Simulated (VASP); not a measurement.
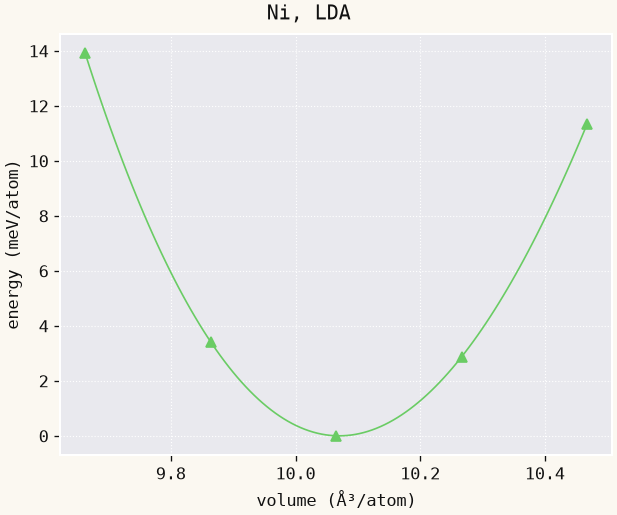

The picture above shows the energy against volume for Ni, space group P6_3/mmc (No. 194).

Structure:
```xyz
2
Lattice="2.4214 0.0000 0.0000 -1.2107 2.0970 0.0000 0.0000 0.0000 3.9646" Properties=species:S:1:pos:R:3 pbc="T T T"
Ni    1.2107    0.6990    2.9734
Ni    0.0000    1.3980    0.9911
```

Computed with VASP 6.6.1: plane-wave DFT, collinear spins; energies at scaled volumes of the given cell, shape and fractions fixed, counted from the fit's minimum, third-order Birch-Murnaghan fit. Level: LDA, collinear spin.

- k mesh: 10×10×6
- occupations: Fermi–Dirac
- smearing width: 0.05 eV
- potentials: VASP PAW LDA potentials, recommended
- wave cutoff: 520 eV

### Give the fitted equation-of-state parameters.

A third-order Birch–Murnaghan fit gives V0 = 10.07 Å³/atom, B0 = 249 GPa and B′ = 4.9.

Limits of the calculation: shape and atomic fractions are frozen while scaling, which makes layered, chain and framework solids too stiff.

Timing: 6 timed runs behind this (LDA equation of state; inputs of 2 atoms) took 20 s to 1.7 min of wall time each (median 21 s), on one MPI rank of Intel Xeon Platinum 8488C (Sapphire Rapids). Launch command: `mpirun -np 1 vasp_std > vasp.out`. The hosts were shared with other jobs, which can slow a run.
